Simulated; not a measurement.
# The crystal structure of Na

Na (space group I4/mmm, No. 139); a = 3.884 Å and c = 4.410 Å. This is the relaxed structure, by LDA.

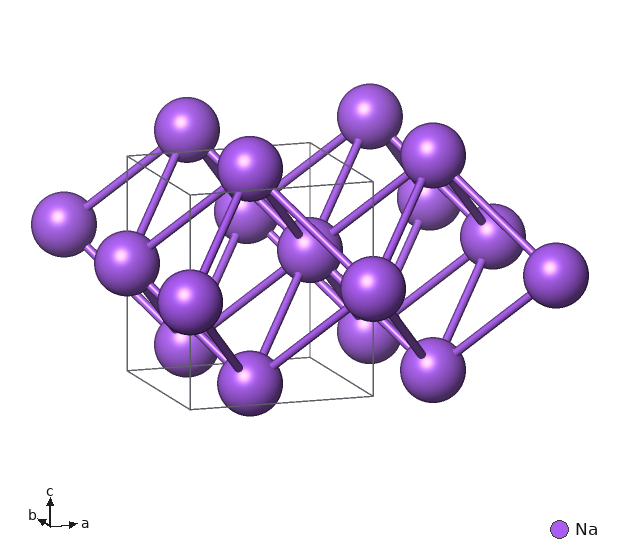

The frame is the conventional cell.

Around each Na lie eight Na, at the corners of a cube, 3.52 Å away. Four more follow at 3.88 Å.

With 2 formula units in a cell of 66.5 Å³ the density is 1.15 g/cm³. Na normally takes another structure (Im3̄m).

The underlying crystal structure is not the ambient form of Na, or its cell was measured under non-ambient conditions.

Run time: 23 s on 4 threads of Arm Neoverse V1, shared host (cell relaxation, LDA, Na, 2 atoms, k-mesh 12×8×8, cutoff 420 eV).
